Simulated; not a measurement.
Structure data:

```
Cd Te
1.0
     6.62004   -6.62004   -6.62004
    -6.62004   -6.62004    6.62004
    -6.62004    6.62004   -6.62004
Cd Te
16 16
Direct
  0.00000 0.00000 0.00000
  0.99969 0.25083 0.74928
  0.00005 0.50065 0.49999
  0.74946 0.00020 0.24913
  0.00038 0.75070 0.24960
  0.75072 0.25175 0.00004
  0.74909 0.50049 0.74858
  0.50006 0.00055 0.50033
  0.74988 0.75082 0.49966
  0.50028 0.25029 0.24958
  0.50005 0.50022 0.00006
  0.24934 0.00042 0.74896
  0.49954 0.75091 0.74973
  0.25000 0.25121 0.49989
  0.24932 0.49975 0.24864
  0.25011 0.75099 0.99992
  0.74957 0.75083 0.74955
  0.74979 0.00066 0.49945
  0.75028 0.25067 0.24961
  0.49967 0.75010 0.99950
  0.75010 0.50109 0.99934
  0.50012 0.00124 0.75037
  0.49947 0.25012 0.49927
  0.25027 0.75053 0.24982
  0.49997 0.50036 0.24989
  0.24997 0.00067 0.99942
  0.24982 0.25077 0.74966
  0.99962 0.75034 0.49929
  0.24990 0.50088 0.49938
  0.00002 0.00074 0.25005
  0.99967 0.24984 0.99903
  0.99978 0.50095 0.74986
```

Describe what this structure looks like.

Answer. The structure is one of CdTe. No symmetry beyond translations is left (P1). It is a distorted form of a face-centred cubic structure, space group F-43m (No. 216) within 0.25 Å: zinc blende (sphalerite type). Cell content: 16 Cd, 16 Te, that is 16 formula units. About every Cd there are four Te in a tetrahedral arrangement at 2.86 to 2.87 Å. Te bonds to four Cd in a tetrahedral arrangement at 2.86 to 2.87 Å. The bonds build a three-dimensional framework.

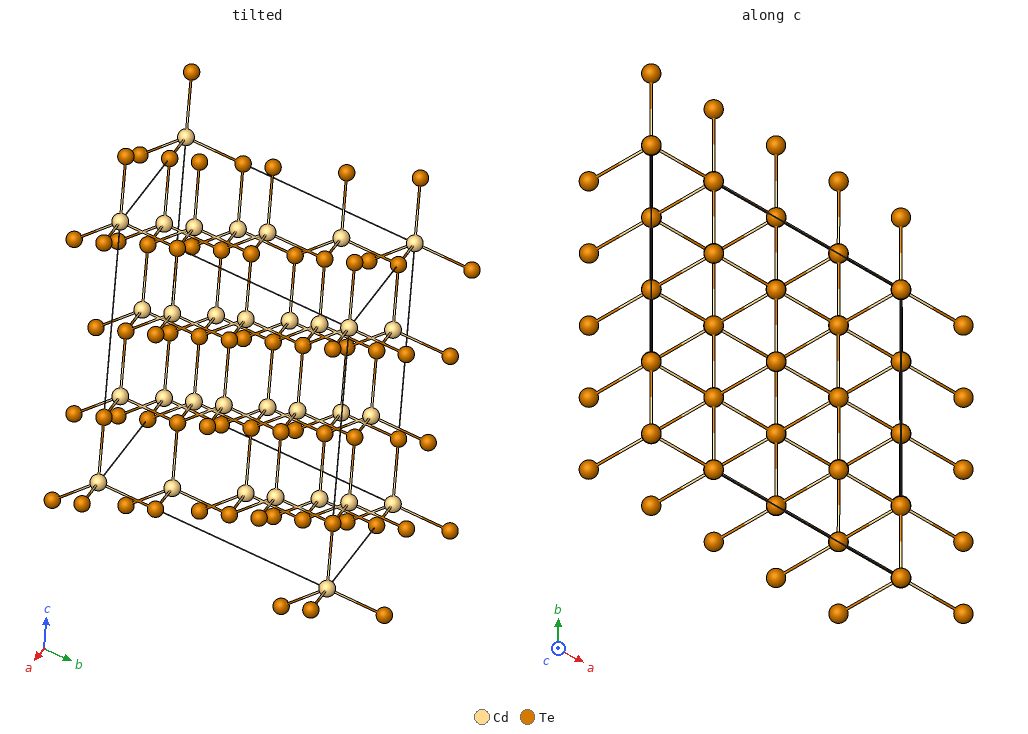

Shown here is a ball-and-stick view of the crystal, taken slightly off an axis and along the c axis. The box is the unit cell; atoms on or close to its faces, edges and corners are drawn wherever they repeat. Some neighbours outside the box are added.

It derives from a structure listed in the Materials Project. The atoms were relaxed in a fixed cell with DFT PBE, scalar-relativistic, plane waves, PAW.

Time and hardware: the PBE relaxation behind this (32 atoms in its input) needed 3.9 min on 8 threads of Intel Xeon at 2.5 GHz (Skylake/Cascade Lake), with a peak memory of 6.8 GiB. Command: `dft run input.yaml --threads 8 --pin off --max-ram 14336MiB --backend cpu --events-out ev --progress --plain --runs-dir out`. The host was shared, so the time is rough. The program was a development build.
